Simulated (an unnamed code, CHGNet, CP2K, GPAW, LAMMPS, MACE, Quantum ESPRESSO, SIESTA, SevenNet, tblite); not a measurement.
# GPAW on glassy 55SiO2-25B2O3-10CaO-10K2O (mol %) (68 atoms): settings against a plane-wave reference

Wanted: GPAW inputs and outputs for glassy 55SiO2-25B2O3-10CaO-10K2O (mol %) (68 atoms), checked against a plane-wave reference.

Method: the method is named at each step, in GPAW 26.7.0.

**1. Starting point**

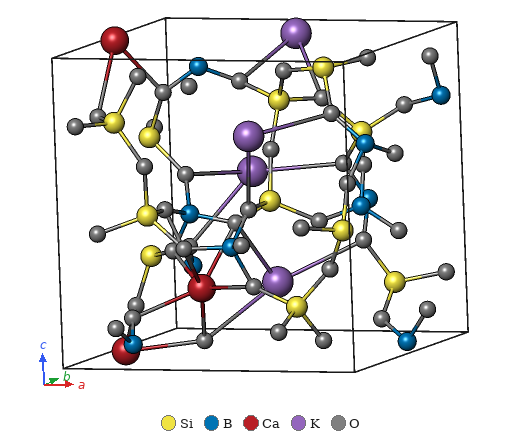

The cell as given, slightly off an axis (silicon yellow, boron blue, calcium red, potassium purple, oxygen grey). Bonds to atoms that aren't drawn are left out. Some periodic images of atoms are drawn too.

The cell holds 68 atoms: 11 Si, 10 B, 2 Ca, 4 K and 41 O. Its edges and angles: a = 9.642 Å, b = 9.642 Å, c = 9.642 Å, α = 90.0°, β = 90.0°, γ = 90.0°. 68 atoms (11 Si, 10 B, 2 Ca, 4 K, 41 O) placed at random at 2.27 g/cm³, melted at 3000 K for 20 ps at fixed volume with the Buckingham and Coulomb pair potential of Guillot and Sator (Geochim. Cosmochim. Acta 71, 1249 (2007)) with the boron terms of Wang et al. (J. Non-Cryst. Solids 498, 294 (2018)). Quenched from 3000 K to 300 K at 20 K/ps and fixed volume, held 10 ps at zero pressure, then minimised at fixed cell.

The yardstick, on the same geometry:

* method: Kohn-Sham DFT, PBE, PAW, plane waves (unnamed code); cutoff 420 eV, Γ point, fermi-dirac smearing of 0.05 eV; PAW set soft_2
* r.m.s. force component: 0.9646 eV/Å
* longest force: 3.193 eV/Å
* pressure: -0.7541 GPa
* gap (highest filled to lowest empty level): 1.893 eV
* SCF cycles: 9
* time: 8.9 s on 4 threads of Arm Neoverse V1, shared host
* CPU time: 34 s

**2. PBE, LCAO dzp, h 0.18 Å**

Method: Kohn-Sham DFT, PBE, PAW, atomic orbitals (dzp).

run.py reads:

```python
import numpy as np
from ase.io import read
from gpaw import GPAW, FermiDirac

atoms = read("structure.xyz")
atoms.calc = GPAW(
    mode="lcao",
    basis="dzp",
    h=0.18,
    xc="PBE",
    kpts={"size": (1, 1, 1), "gamma": True},
    occupations=FermiDirac(0.05),
    maxiter=200,
    symmetry={"point_group": False},
    txt="gpaw.txt",
)
energy = atoms.get_potential_energy(force_consistent=True)
forces = atoms.get_forces()
print(f"energy {energy:.6f} eV")
print("forces (eV/A)")
for i, (a, f) in enumerate(zip(atoms, forces)):
    print(f"{i:4d} {a.symbol:2s} {f[0]:10.5f} {f[1]:10.5f} {f[2]:10.5f}")
print(f"Fermi level {atoms.calc.get_fermi_level():.4f} eV")
for k in range(len(atoms.calc.get_ibz_k_points())):
    for s in range(atoms.calc.get_number_of_spins()):
        e = atoms.calc.get_eigenvalues(kpt=k, spin=s)
        n = np.searchsorted(e, atoms.calc.get_fermi_level())
        print(f"k {k} spin {s} levels about the Fermi level:", np.round(e[max(n - 6, 0):n], 4).tolist(), "|", np.round(e[n:n + 6], 4).tolist())
```

structure.xyz reads:

```xyz
68
Lattice="9.64176 0.00000 0.00000 0.00000 9.64176 0.00000 0.00000 0.00000 9.64176" Properties=species:S:1:pos:R:3 pbc="T T T"
Si 5.22362 4.62641 4.67298
Si 7.03241 7.91396 6.41023
Si 1.40432 1.45137 7.46725
Si 0.80287 5.90818 6.43076
Si 7.25485 4.35181 8.87755
Si 2.18656 1.98495 4.51851
Si 6.91160 2.27893 1.70871
Si 8.77892 1.62300 4.18848
Si 7.55837 8.93213 1.62367
Si 5.11264 5.95118 7.63492
Si 0.50446 6.44735 2.66653
B 1.80002 1.39179 0.59364
B 2.40369 5.00205 4.18857
B 6.61058 9.36302 4.14470
B 9.49916 8.45303 7.50958
B 0.83797 9.06374 2.03113
B 8.70892 6.87004 0.05814
B 4.92347 1.99845 3.57005
B 8.93367 3.38339 6.66275
B 7.71659 5.93373 4.37630
B 2.58390 5.71351 8.67797
Ca 0.43089 4.23244 0.00328
Ca 3.22131 3.70571 2.05938
K 4.46953 9.22311 9.27287
K 4.40330 7.11012 1.82480
K 3.17127 8.43529 5.07089
K 5.82719 1.49457 7.09074
O 0.36060 7.46716 6.53316
O 5.72190 0.82109 3.78767
O 7.33593 3.34453 0.52779
O 7.77965 3.56446 7.55789
O 8.62735 2.54051 5.52184
O 1.98553 5.83365 5.29767
O 0.75832 1.36711 4.01097
O 1.66311 5.36477 2.98123
O 2.22397 1.51838 8.90860
O 6.02070 7.28657 7.53590
O 2.32685 1.53844 6.10391
O 9.39146 4.69322 6.19454
O 5.14369 3.00514 4.60895
O 5.72962 4.87593 8.68819
O 3.48212 1.67892 3.54499
O 1.46863 5.50400 7.88484
O 2.13767 3.60370 4.49393
O 3.86201 5.13915 3.90607
O 7.58980 7.63203 0.64802
O 3.64709 6.43134 8.14266
O 9.61081 6.38381 1.12799
O 5.08439 5.20318 6.19319
O 9.45336 7.76306 8.81720
O 2.71705 5.06790 0.24490
O 1.19461 7.94317 2.77731
O 1.36566 2.52161 1.25796
O 8.12376 8.82385 7.14888
O 8.20861 5.66415 9.02430
O 7.95166 0.24239 4.43482
[... 8 atom lines left out ...]
O 6.75145 8.47675 2.97603
O 8.84535 6.15385 3.59763
O 9.11725 9.31799 1.90772
O 5.38367 2.59951 2.26977
```

Launch:

```console
OMP_NUM_THREADS=1 python run.py > output.txt
```

Log:

```text
energy -478.859248 eV
forces (eV/A)
   0 Si    0.29068   -0.80830    0.63385
   1 Si    1.88537   -0.36401   -1.55370
   2 Si   -3.16163   -0.96432   -0.30103
   3 Si   -0.94024    0.12115   -0.52783
   4 Si    0.89231    1.09329   -1.30494
   5 Si   -0.63884    2.22269    0.03415
   6 Si    0.54600   -1.04118    1.88230
   7 Si   -1.48522   -0.37544    1.54464
   8 Si    1.54465   -1.02258    0.93156
   9 Si    0.45788   -0.70934   -1.24858
  10 Si   -1.87849    0.32052   -0.42176
  11 B    -2.40608    1.36548    1.52480
  12 B    -1.33176   -0.33318    2.59729
  13 B     0.78362    2.25855   -0.64424
  14 B    -0.56415   -1.88097    1.54290
  15 B    -2.30978    0.33899   -1.10320
  16 B     0.72604    2.78529   -1.36290
  17 B     2.22676   -1.81559    1.42282
  18 B     1.22416    0.17673   -1.31304
  19 B     0.06677    1.53140    1.05785
  20 B    -0.40013   -1.67679    0.63253
  21 Ca    0.72879   -0.12741   -0.16767
  22 Ca   -0.61310   -0.32731   -0.70137
  23 K    -0.22119    0.06581   -0.10069
[...]
60 O    -1.11592    0.14262   -2.00089
  61 O     1.27608   -1.05395    0.10080
  62 O     0.26605    1.42154   -1.05917
  63 O     0.51411    0.06298   -1.24765
  64 O    -1.13785   -1.32189   -0.41624
  65 O    -0.84894   -0.57122    0.65009
  66 O     1.89701    0.71409    0.13788
  67 O    -1.30925    1.17360   -1.57123
Fermi level 4.7579 eV
k 0 spin 0 levels about the Fermi level: [2.6634, 2.6747, 2.8948, 3.0371, 3.5062, 3.8991] | [5.6166, 7.1315, 7.2831, 7.5573, 7.749, 7.9897]
```

gpaw.txt:

```text
Input parameters:
  mode=LCAO(),
  basis={'default': 'dzp'},
  h=0.18,
  kpts=MonkhorstPack(size=(1, 1, 1), gamma=True),
  maxiter=200,
  occupations=Occupations(name='fermi-dirac', width=0.05, fixmagmom=False),
  symmetry=Symmetry(point_group=False),
  xc=XC(name='PBE')
Unit cell  # Å
| periodic |        x |        y |        z |  lengths |    angles |
|----------|----------|----------|----------|----------|-----------|
|      yes | 9.641760 | 0.000000 | 0.000000 | 9.641760 | 90.000000 |
|      yes | 0.000000 | 9.641760 | 0.000000 | 9.641760 | 90.000000 |
|      yes | 0.000000 | 0.000000 | 9.641760 | 9.641760 | 90.000000 |
Number of symmetries: 1
Symmetry operations  # r_c * U_cc + t_c -> r_c
|   | kind |            matrix            |
|---|------|------------------------------|
| 0 |  E   |  1, 0, 0,  0, 1, 0,  0, 0, 1 |
BZ-sampling:
  Number of BZ points: 1
  Number of IBZ points: 1
  Monkhorst-Pack size: [1, 1, 1]
  Monkhorst-Pack shift: [0, 0, 0]
[... lines left out ...]
eigensolver:
density mixing:
  MSR1-Mixer
occupation numbers:
  Fermi-Dirac:
    width: 0.0500  # eV
FastPoissonSolver using
    Stencil: 6*3+1=19 point O(h^6) finite-difference Laplacian
xc functional:
  name: PBE with 2 nearest neighbor stencil
interpolation: tri-quintic # 5. degree polynomial
convergence criteria:
- Maximum [total energy] change in last 3 cyles: 0.0005 eV / valence electron
- Maximum integral of absolute [dens]ity change: 0.0001 electrons / valence electron
- Maximum integral of absolute [eigenst]ate change: 4e-08 eV^2 / valence electron
maximum number of iterations: 200
SCF iterations
|iter     |      energy | eigst |  dens |
|---------|-------------|-------|-------|
|iter:   1| -512.246952 |      c|       |
|iter:   2| -503.803874 |      c| -0.86 |
|iter:   3| -478.458799 |      c| -0.91 |
|iter:   4| -478.739623 |      c| -1.52 |
|iter:   5| -478.880992 |      c| -1.82 |
|iter:   6| -478.860025c|      c| -2.49 |
|iter:   7| -478.859381c|      c| -3.09 |
|iter:   8| -478.859257c|      c| -3.54 |
|iter:   9| -478.859249c|      c| -3.99 |
|iter:  10| -478.859248c|      c| -4.48c|
Converged in 10 steps
Energy contributions relative to reference atoms: (reference = -279670.378109)
Energy contributions:
  Kinetic:         462.942147
  Coulomb:        -417.621757
  Zero:              8.868624
  External:          0.000000
  Xc:             -533.048262
  Entropy:          -0.000000
  Spinorbit:         0.000000
  ----------------------------
  Free energy:    -478.859248
  Extrapolated:   -478.859248
dipole moment: (27.542564, -11.364153, -42.856615)  # |e|*Ang
Fermi level: 4.758
Eigenvalues  # (at kpt = [0.000, 0.000, 0.000])
| band index |      eig [eV] | occ [0-2] |
|------------|---------------|-----------|
|          0 |       -36.718 |     2.000 |
|        ... |               |           |
|        180 |         2.267 |     2.000 |
|        181 |         2.321 |     2.000 |
[...]
|        195 |         8.263 |     0.000 |
|        ... |               |           |
|        229 |        11.311 |     0.000 |
Gap: 1.718 eV
Transition (v -> c):
  (s=0, k=0, n=187, [0.00, 0.00, 0.00]) -> (s=0, k=0, n=188, [0.00, 0.00, 0.00])
No difference between direct/indirect transitions
```

Banners, paths, timers and routine set-up lines are dropped from the logs unmarked, and long logs keep their key lines alone; longer cuts are marked.

Numbers from this run, and their distance from the reference:

* r.m.s. force component: 1.09 eV/Å
* r.m.s. difference of force components: 288.7 meV/Å
* longest difference of force vectors: 877.5 meV/Å
* force difference over r.m.s. force: 29.93 %
* slope of forces against the reference's: 1.093
* correlation of force components: 0.9678
* gap (highest filled to lowest empty level): 1.718 eV
* gap difference: -0.1756 eV

This run lies far from the reference in forces at the same functional.

Length of the force difference by element (eV/Å):

```tsv
element	atoms	mean	most
B	10	0.15	0.26
Ca	2	0.10	0.11
K	4	0.057	0.098
O	41	0.61	0.88
Si	11	0.17	0.34
```

Levels nearest the highest filled one (eV from it): -1.24, -1.22, -1.00, -0.86, -0.39, 0.00, 1.72, 3.23, 3.38, 3.66, 3.85, 4.09.

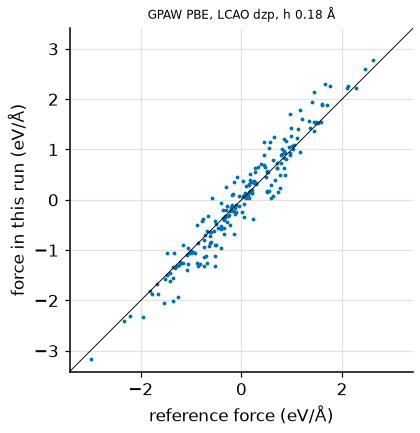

Force components against those of the reference; the line marks equality.

Local excerpt of 9 atoms (numbers count through the whole input) about Si3, which bears the longest force; x, y, z are measured from there.

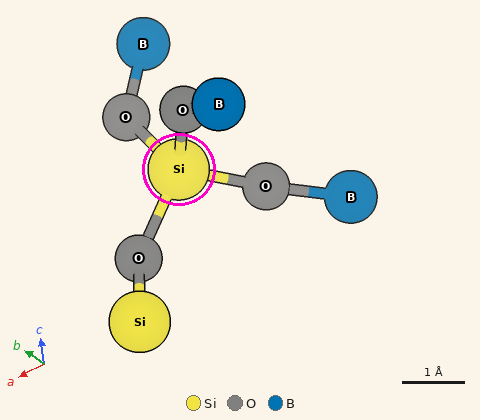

The atoms of the table, within 3.1 Å (arrows a, b, c point along x, y, z); some may hide others; the central atom is ringed.

```tsv
atom	x	y	z	distance (Å)	bonds	Fx	Fy	Fz (eV/Å)
Si3	0.00	0.00	0.00	0.00	4	-3.16	-0.96	-0.30
O57	-0.71	-1.45	0.06	1.62	2	0.81	0.24	-0.15
O58	-1.03	1.27	0.00	1.64	3	0.49	0.45	1.56
O38	0.92	0.09	-1.36	1.65	3	2.14	-0.93	0.35
O36	0.82	0.07	1.44	1.66	3	2.30	-0.20	-0.13
B12	0.40	-0.06	2.77	2.80	3	-2.41	1.37	1.52
B19	-2.11	1.93	-0.80	2.97	4	1.22	0.18	-1.31
B15	-1.55	-2.64	0.04	3.06	4	-0.56	-1.88	1.54
Si6	0.78	0.53	-2.95	3.10	4	-0.64	2.22	0.03
```

Atoms are counted from 1 here, from 0 in the log.

Forces lie 30 % from the reference's.

The difference per atom is largest on O (0.61 eV/Å on average, against 0.17 on Si).

**3. LDA, LCAO dzp, h 0.18 Å**

Method: Kohn-Sham DFT, LDA, PAW, atomic orbitals (dzp).

Edit run.py of step 2 so:

```diff
@@ -9,3 +9,3 @@
     h=0.18,
-    xc="PBE",
+    xc="LDA",
     kpts={"size": (1, 1, 1), "gamma": True},
```

structure.xyz is that of step 2.

Log:

```text
energy -529.646085 eV
forces (eV/A)
   0 Si    0.27666   -0.81852    0.60116
   1 Si    1.84158   -0.37377   -1.51769
   2 Si   -3.11544   -0.96909   -0.27812
   3 Si   -0.91902    0.11562   -0.49872
   4 Si    0.89418    1.09427   -1.33296
   5 Si   -0.63514    2.24321    0.03384
   6 Si    0.54907   -1.05932    1.89132
   7 Si   -1.49637   -0.41030    1.52797
   8 Si    1.54037   -1.01638    0.96528
   9 Si    0.48619   -0.68481   -1.20553
  10 Si   -1.81336    0.32260   -0.42305
  11 B    -2.35679    1.30756    1.49199
[...]
63 O     0.44290    0.15231   -0.84838
  64 O    -0.91713   -0.91597   -0.39783
  65 O    -0.82901   -0.50208    0.66911
  66 O     1.85909    0.52068    0.16760
  67 O    -1.12928    0.95234   -1.20810
Fermi level 4.2692 eV
k 0 spin 0 levels about the Fermi level: [2.2809, 2.2915, 2.5143, 2.659, 3.1174, 3.5041] | [5.0343, 6.5601, 6.7019, 7.012, 7.2028, 7.4907]
```

gpaw.txt:

```text
Input parameters:
  mode=LCAO(),
  basis={'default': 'dzp'},
  h=0.18,
  kpts=MonkhorstPack(size=(1, 1, 1), gamma=True),
  maxiter=200,
  occupations=Occupations(name='fermi-dirac', width=0.05, fixmagmom=False),
  symmetry=Symmetry(point_group=False),
  xc=XC(name='LDA')
[... lines left out ...]
  Fermi-Dirac:
[... lines left out ...]
convergence criteria:
- Maximum [total energy] change in last 3 cyles: 0.0005 eV / valence electron
[... lines left out ...]
Converged in 9 steps
[... lines left out ...]
  Free energy:    -529.646085
[... lines left out ...]
Fermi level: 4.269
[... lines left out ...]
|          0 |       -36.552 |     2.000 |
|        ... |               |           |
|        180 |         1.892 |     2.000 |
|        181 |         1.946 |     2.000 |
[...]
|        195 |         7.725 |     0.000 |
|        ... |               |           |
|        229 |        10.778 |     0.000 |
Gap: 1.530 eV
Transition (v -> c):
  (s=0, k=0, n=187, [0.00, 0.00, 0.00]) -> (s=0, k=0, n=188, [0.00, 0.00, 0.00])
No difference between direct/indirect transitions
```

Against the reference:

* r.m.s. force component: 1.002 eV/Å
* r.m.s. difference of force components: 201.2 meV/Å
* longest difference of force vectors: 676.4 meV/Å
* force difference over r.m.s. force: 20.86 %
* slope of forces against the reference's: 1.018
* correlation of force components: 0.9798
* gap (highest filled to lowest empty level): 1.53 eV
* gap difference: -0.3629 eV

Against the first run (30 %), the force difference from the reference is 21 %; another functional landing nearer a PBE reference means that errors partly cancel.

The difference per atom is largest on O (0.40 eV/Å on average, against 0.16 on Si).

**4. PBE, LCAO szp(dzp), h 0.18 Å**

Method: Kohn-Sham DFT, PBE, PAW, atomic orbitals (szp(dzp)).

Edit run.py of step 3 so:

```diff
@@ -7,5 +7,5 @@
     mode="lcao",
-    basis="dzp",
+    basis="szp(dzp)",
     h=0.18,
-    xc="LDA",
+    xc="PBE",
     kpts={"size": (1, 1, 1), "gamma": True},
```

structure.xyz is that of step 3.

Log:

```text
energy -453.295459 eV
forces (eV/A)
   0 Si    0.08830   -1.07851    0.78438
   1 Si    2.00575   -0.17776   -1.50888
   2 Si   -3.43460   -1.14795   -0.50779
   3 Si   -1.30134    0.30980   -1.00639
   4 Si    1.08220    1.02071   -1.42356
   5 Si   -0.68465    2.51651    0.06798
   6 Si    0.60312   -0.97507    1.96695
   7 Si   -1.64094   -0.52840    1.77226
   8 Si    1.47544   -1.13748    0.96272
   9 Si    0.47960   -0.69692   -1.36516
  10 Si   -1.99651    0.13081   -0.57466
  11 B    -2.29967    1.92335    1.49884
[...]
63 O    -0.28782   -0.53160   -1.70941
  64 O    -1.14900   -1.97617   -1.13624
  65 O     0.08662   -0.36789    0.03476
  66 O     0.96880    0.79540    0.03713
  67 O    -1.32983    1.63802   -2.27554
Fermi level 4.9109 eV
k 0 spin 0 levels about the Fermi level: [2.7981, 2.8132, 3.0589, 3.1968, 3.7218, 4.0894] | [5.7323, 7.1901, 7.3261, 7.7105, 7.9274, 8.0825]
```

gpaw.txt:

```text
Input parameters:
  mode=LCAO(),
  basis={'default': 'szp(dzp)'},
  h=0.18,
  kpts=MonkhorstPack(size=(1, 1, 1), gamma=True),
  maxiter=200,
  occupations=Occupations(name='fermi-dirac', width=0.05, fixmagmom=False),
  symmetry=Symmetry(point_group=False),
  xc=XC(name='PBE')
[... lines left out ...]
  Fermi-Dirac:
[... lines left out ...]
convergence criteria:
- Maximum [total energy] change in last 3 cyles: 0.0005 eV / valence electron
[... lines left out ...]
Converged in 9 steps
[... lines left out ...]
  Free energy:    -453.295459
[... lines left out ...]
Fermi level: 4.911
[... lines left out ...]
|          0 |       -36.707 |     2.000 |
|        ... |               |           |
|        180 |         2.375 |     2.000 |
|        181 |         2.408 |     2.000 |
[...]
|        195 |         8.209 |     0.000 |
|        ... |               |           |
|        229 |        11.663 |     0.000 |
Gap: 1.643 eV
Transition (v -> c):
  (s=0, k=0, n=187, [0.00, 0.00, 0.00]) -> (s=0, k=0, n=188, [0.00, 0.00, 0.00])
No difference between direct/indirect transitions
```

Numbers from this run, and their distance from the reference:

| Item | Value |
| --- | --- |
| r.m.s. force component | 1.264 eV/Å |
| r.m.s. difference of force components | 464.4 meV/Å |
| longest difference of force vectors | 1582 meV/Å |
| force difference over r.m.s. force | 48.15 % |
| slope of forces against the reference's | 1.243 |
| correlation of force components | 0.9483 |
| gap (highest filled to lowest empty level) | 1.643 eV |
| gap difference | -0.2502 eV |

This is a coarse setting, run to see what it loses.

Against the first run (30 %), the force difference from the reference is 48 %, with 634 basis functions against 940: the smaller basis costs accuracy.

The forces add up to 0.52 eV/Å instead of zero, usually a sign of too coarse a grid.

(Continued in part 2 of 2.)

[Also dropped from logs without a mark: logging warnings of Python, and SIESTA's first energy breakdown and zero terms.]

[Logs are printed without paths, hosts, clocks, repeated set-up lines and the standing remarks that a program may print on its own settings, such as how far it seeks lower states.]

[Hosts, paths, dates, database ids (printed as entryN), source tags and the programs' standing remarks are cut or masked in the printed files.]

[This study's Quantum ESPRESSO runs used version 7.5.]
